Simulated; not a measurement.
## Field-gradient calculation, with input and output: Tl

System: Tl (R-3m, 1 atom in the cell).
Method: DFT, LDA, PAW with the program's default frozen-core files, scalar-relativistic, no spin polarisation.

The structure derives from an entry of the Crystallography Open Database. It belongs to a series of runs on one base structure; here: equal xy, yz and zx shear strains of +1 %, PAW files. Figures and captions count atoms from 1; the log counts them from 0 in places.

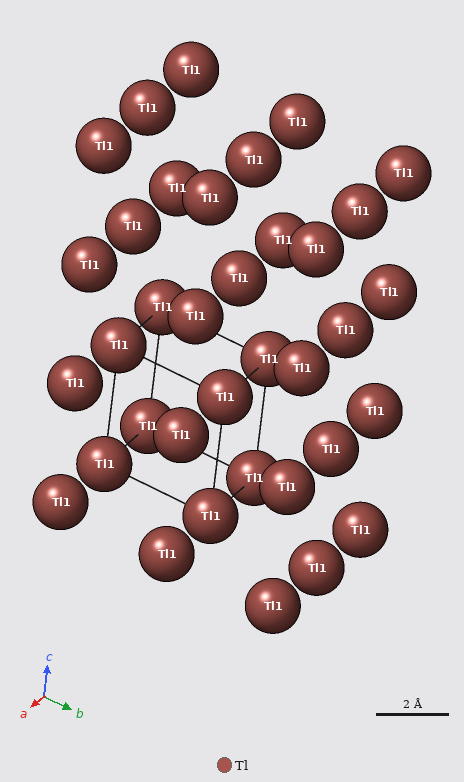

The structure as given in the input (spheres-only view of the cell of the calculation, repeated 2 × 2 × 3, seen slightly off an axis; atoms are numbered from 1 in the order of the input).

Input:
```yaml
crystal:
  lattice:
    - [-1.92159, 1.941, 1.941]
    - [1.941, -1.92159, 1.941]
    - [1.941, 1.941, -1.92159]
  atoms:
    - { symbol: Tl, position: [0.0, 0.0, 0.0] }
kpoints:
  mp_grid: { grid: [13, 13, 13] }
scf:
  occupations: { method: fermi_dirac, width: 0.05 }
hamiltonian:
  xc: lda
  pseudopotentials: { kind: paw }
output:
  forces: true
  stress: true
  eigenvalues: true
  efg: { contact_densities: true }
  write_density: true
  write_potential: true
  elf: true
  volumetric_format: npy
```

Run as:
```bash
dft run input.yaml --threads 1 --pin off --max-ram 3072MiB --backend cpu --events-out ev --progress --plain --runs-dir out
```

Log:
```
Tl: output.efg is read without spin–orbit coupling, which moves field gradients at and beside such atoms by some per cent and up to a factor of two; PAW files take it under magnetization.noncollinear and magnetization.spin_orbit
Engine: dft, aarch64-unknown-linux-gnu
Pseudopotentials: kind: paw
Pseudopotential: Tl, paw, valence charge 13, recommended cutoff 420 eV (normal), Tl.paw
Functional definition: SPW92
  exchange = slater_x
  correlation = pw_c
Crystal: 1 atoms, lattice volume = 29.249 Å³
Basis set: ecut = 420 eV, 579 PW (Γ)
Bands: 11, of which v1, the nominal top of the filled ones, is band 7 counted from 1 (6 counted from 0)
Symmetry: 12 space group operations
Space group: R-3m (ITA 166), of the structure as read, at distance tolerance 3.1e-5 Å
k-points: 231 of 2197
Non-local potential: Tl, projectors of the file, l = 0: 2, l = 1: 2, l = 2: 2, l = 3: 1
PAW form: soft (Blöchl's): semilocal exchange-correlation on the pseudo side does not see the compensation charge
PAW frozen core: Tl, regenerated for the run's functional, and the local potential with it (the file was generated under x = pbe(κ = 0.804, μ = 0.2195149727645171), c = pbe(β = 0.06672455060314922))
PAW one-centre angular grid: Tl, 590 points (default); XC on 64 Gauss nodes
Initial density: superposition of atomic densities (neutral atoms: chi_scale 0, normalization atom), corrected by the library's trained network
Initial wavefunctions: pseudopotential atomic-orbital guess
Functional: x = slater, c = lda
SCF iter   1: F=—  HF=-11146.574022 eV  |F-HF|=—  |Δ(HF+E_count)|=         —  Δρ=4.94e-3  dr2=5.72e-3  ethr=1.77e-3  ⟨swp⟩=5.8  Hψ=16526  notcnv=0
preconditioner: auto → Kerker (q_TF=auto, 2.383 Å⁻¹)  [metal: Δε(μ)=0.013 eV  Ē_g=17.421 eV  σ=0.050 eV  W_gap=0.07  n_scr=12 (ndim 8)  ℏωp=24.8 eV  f_vac=0.000  D(μ)=0.68/eV (n_scr^D=0)]
SCF iter   2: F=—  HF=-11146.571537 eV  |F-HF|=—  |Δ(HF+E_count)|=   2.48e-3  Δρ=2.06e-3  dr2=1.16e-3  ethr=4.40e-5  ⟨swp⟩=2.1  Hψ=5784  notcnv=0
SCF iter   3: F=—  HF=-11146.571069 eV  |F-HF|=—  |Δ(HF+E_count)|=   4.68e-4  Δρ=1.68e-4  dr2=3.56e-6  ethr=8.91e-6  ⟨swp⟩=2.1  Hψ=3860  notcnv=0  defer=2
SCF iter   4: F=—  HF=-11146.571067 eV  |F-HF|=—  |Δ(HF+E_count)|=   1.26e-6  Δρ=8.16e-5  dr2=1.95e-6  ethr=2.74e-8  ⟨swp⟩=2.0  Hψ=3976  notcnv=0  defer=2
SCF iter   5: F=—  HF=-11146.571067 eV  |F-HF|=—  |Δ(HF+E_count)|=   3.27e-7  Δρ=3.54e-5  dr2=2.98e-7  ethr=1.50e-8  ⟨swp⟩=2.2  Hψ=3919  notcnv=0  defer=2
SCF iter   6: F=-11146.571067 eV  HF=-11146.571067 eV  |F-HF|=1.43e-8  |Δ(HF+E_count)|=   1.05e-7  Δρ=7.13e-6  dr2=1.96e-8  ethr=7.69e-10  ⟨swp⟩=8.2  Hψ=13615  notcnv=0
SCF 1 converged in 6 iterations: F = -11146.571067 eV  dr2 = 1.96e-8
  greatest PAW one-centre occupation: 0.962 electrons in one spin orbital (limit 2), on the Tl atom at site 0 (counted from 0), in its partial waves of l = 2
```

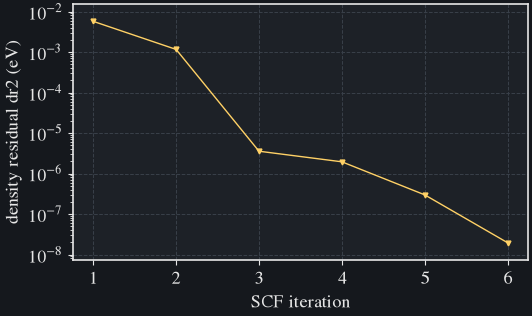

Convergence of the self-consistent field: density residual dr2 against the SCF iteration. The residual falls at every step.

```
SCF converged after 6 iterations
Free energy (F): -11146.571067 eV
Harris-Foulkes:  -11146.571067 eV  (|F-HF|=1.43e-8)
Internal energy: -11146.565687 eV  (E = F + TS)
E sigma→0 (E₀):  -11146.568377 eV
Entropy (-TS):   -0.005380 eV (-5.380 meV/atom)
Fermi energy:    9.658105 eV
--- Per-component energies (eV) ---
  E_band       = -0.191302
  E_kinetic    = 333.146350
  E_local      = -889.951455  (includes V_loc(G=0)·N_el)
  E_nonlocal   = 321.326045
  E_hartree    = 326.462084
  E_xc         = -228.752028
  E_vxc        = -142.857950  (∫ρ·V_xc dr)
  E_paw        = -9867.983295  (= ΣΔE_a)
  E_vpaw       = -274.782610  (= ΣTr[D̂ρ^β])
  E_aug_tail   = 0.000032  (compensation charges beyond the density's cutoff)
  E_ewald      = -1140.671860
  E_core_change = -0.141561  (= ΣΔE_core)
  E_smearing   = -0.005380  (= −TS)
  E_closure    = 0.000000  (closes the sum)
  Σ components = -11146.571067   (vs F -11146.571067, Δ=0.00e0)
--- Forces (eV/Å), atoms counted from 1 ---
  atom   1  Tl    -0.00000000    -0.00000000    -0.00000000
  max |Σ_I F_I| component: 2.63e-31 eV/Å
--- Stress (GPa, compression-positive) ---
       -2.474568      -0.061033      -0.061033
       -0.061033      -2.474568      -0.061033
       -0.061033      -0.061033      -2.474568
  P = ⅓ Tr σ = -2.4746 GPa (-24.746 kbar)
--- PAW observables at the nuclei: V_zz in 10²¹ V/m², potentials from the cell's mean, atoms counted from 1 ---
  atom   1  Tl V_zz =    +1.264118   η = 0.0000   by run symmetry: allowed
            electrostatic potential = -17135.104948 V   contact ρ = 15225308.409470 e/Å³
--- Band table (eV; the first three rows and the last of 231) ---
  k-point 0: bands = ["-1.8717", "-1.8717", "-1.8290", "-1.4398", "-1.4398", "-0.2304", "20.0115", "20.2827", "20.2827", "21.9818", "21.9818"]
  k-point 1: bands = ["-1.8815", "-1.8581", "-1.8012", "-1.4499", "-1.4396", "-0.0997", "18.7127", "19.7272", "19.9793", "21.5374", "21.9053"]
  k-point 2: bands = ["-1.9089", "-1.8470", "-1.7069", "-1.4739", "-1.4389", "0.3006", "16.2027", "18.6938", "19.2167", "20.9276", "21.6532"]
  k-point 230: bands = ["-2.0426", "-2.0346", "-1.2704", "-1.2383", "-1.2342", "7.6231", "11.1298", "11.1530", "11.2446", "16.2461", "16.5886"]
```

File rho_z.tsv:
```
# z_ang	rho[e/angstrom^3]
# format = dft-planar-average/11
# lattice	-1.921590000	1.941000000	1.941000000
# lattice	1.941000000	-1.921590000	1.941000000
# lattice	1.941000000	1.941000000	-1.921590000
# sites	1
# site	81	0.000000000	0.000000000	0.000000000
0.000000	9.895438e-1
0.139614	9.549952e-1
0.279228	8.615903e-1
0.418843	7.329952e-1
0.558457	5.934338e-1
0.698071	4.609908e-1
0.837685	3.474730e-1
0.977300	2.587498e-1
1.116914	1.945456e-1
1.256528	1.508016e-1
1.396142	1.231818e-1
1.535757	1.082676e-1
1.675371	1.036074e-1
1.814985	1.082676e-1
1.954599	1.231818e-1
2.094214	1.508016e-1
2.233828	1.945456e-1
2.373442	2.587498e-1
2.513056	3.474730e-1
2.652671	4.609908e-1
2.792285	5.934338e-1
2.931899	7.329952e-1
3.071513	8.615903e-1
3.211127	9.549952e-1
```

File v_z.tsv:
```
# z_ang	v_es[eV]	v_tot[eV]
# format = dft-planar-average/11
# xc	lda
# density_cutoff_ev	1680
# datasets	Tl=:simpson_from_first_knot:soft:shift=-2159414
# lattice	-1.921590000	1.941000000	1.941000000
# lattice	1.941000000	-1.921590000	1.941000000
# lattice	1.941000000	1.941000000	-1.921590000
# sites	1
# site	81	0.000000000	0.000000000	0.000000000
0.000000	-1.745791e0	-1.488393e1
0.139614	-1.574486e0	-1.462243e1
0.279228	-1.042861e0	-1.381835e1
0.418843	-1.119440e-1	-1.243683e1
0.558457	1.250000e0	-1.047336e1
0.698071	3.027658e0	-7.997639e0
0.837685	5.104030e0	-5.195503e0
0.977300	7.209205e0	-2.400990e0
1.116914	8.980967e0	-2.233503e-2
1.256528	1.018787e1	1.679189e0
1.396142	1.089925e1	2.752435e0
1.535757	1.128481e1	3.356392e0
1.675371	1.140826e1	3.552559e0
1.814985	1.128481e1	3.356392e0
1.954599	1.089925e1	2.752435e0
2.094214	1.018787e1	1.679189e0
2.233828	8.980967e0	-2.233503e-2
2.373442	7.209205e0	-2.400990e0
2.513056	5.104030e0	-5.195503e0
2.652671	3.027658e0	-7.997639e0
2.792285	1.250000e0	-1.047336e1
2.931899	-1.119440e-1	-1.243683e1
3.071513	-1.042861e0	-1.381835e1
3.211127	-1.574486e0	-1.462243e1
```

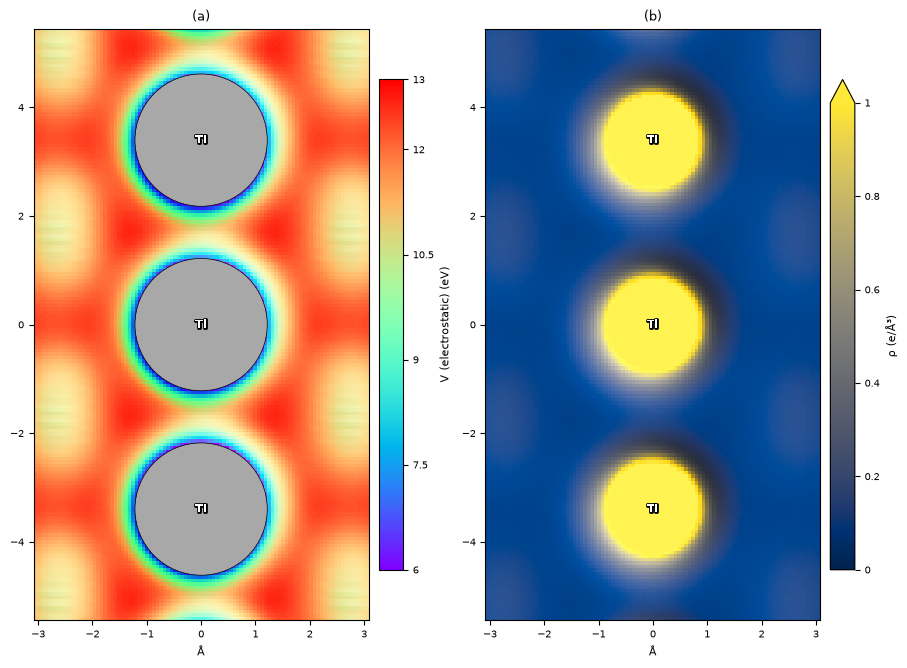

(a) electrostatic potential energy of an electron; (b) valence charge density (pseudo) on the (100) plane of the conventional cell. Grey discs, where drawn, cover atomic cores. Tl–Tl (3.40 Å): the density is about 0.12 e/Å³ at the midpoint. Away from the nuclei the density in this plane falls to 0.06 e/Å³ at its lowest. Outside the cores the potential energy rises away from the atoms and is highest about 2.1 Å from the nearest atoms; outside the discs it spans about 7 eV, and its zero is arbitrary. The fields are those of the smooth PAW valence density.

Results in brief:

| quantity | value |
| --- | --- |
| outcome | converged |
| space group (tolerance 0.01 Å) | R-3m (166) |
| electrons treated | 13 |
| free energy | −11146.5711 eV |
| Fermi energy | 9.658 eV |
| pressure | −2.47 GPa |
| field gradient V_zz (10²¹ V/m²) | Tl 1.26 |
| largest force (length of the vector) | under 0.001 eV/Å |
| hardware | 1 thread of Arm Neoverse V2, 24 GiB of memory available, shared host |
| wall time | 5.3 s |
| peak memory | 0.39 GiB |

Warnings of the run: the field gradients leave out spin–orbit coupling. Spin–orbit coupling is left out, which matters for Tl.
